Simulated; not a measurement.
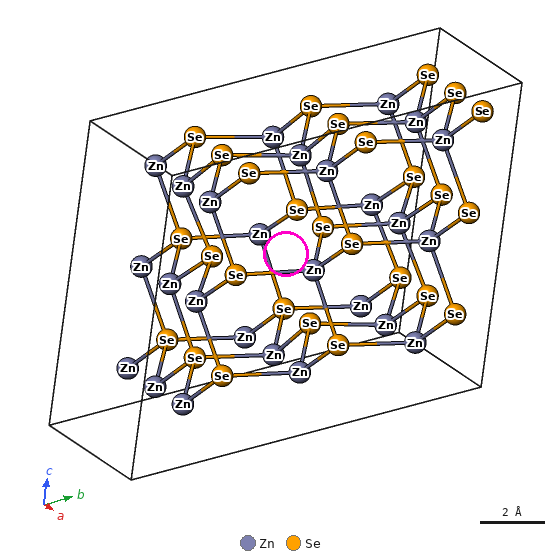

View slightly off an axis, drawn as a ball-and-stick model. The parallelepiped is the supercell. The host is ZnSe, in a cell of 54 sites, and the cell carries a charge of -1. A ring marks the defect's site.

### Name the defect and give its surroundings.

A zinc vacancy. Around the empty site lie four Se at about 2.4 Å.

Method used: DFT PBE, scalar-relativistic, plane waves, PAW. It ran with an energy cutoff of 420 eV, k-grid 2×2×2, Gaussian smearing of 0.01 eV, collinear spins.

### Does the cell have a net magnetic moment?

Yes, a net moment of 0.2 μB per cell in this solution, though bands are partly filled on the k-mesh, so it needn't be a moment of the defect.

The atoms were relaxed in the host's cell with the program, DFT PBE, scalar-relativistic, plane waves, PAW.

Time and hardware: the PBE relaxation behind this (53 atoms in its input) took 5.4 min of wall time on 8 threads of Intel Xeon Platinum 8259CL (Skylake/Cascade Lake), with a peak memory of 16 GiB. The machine was shared, so the time is rough. The program was a development build.
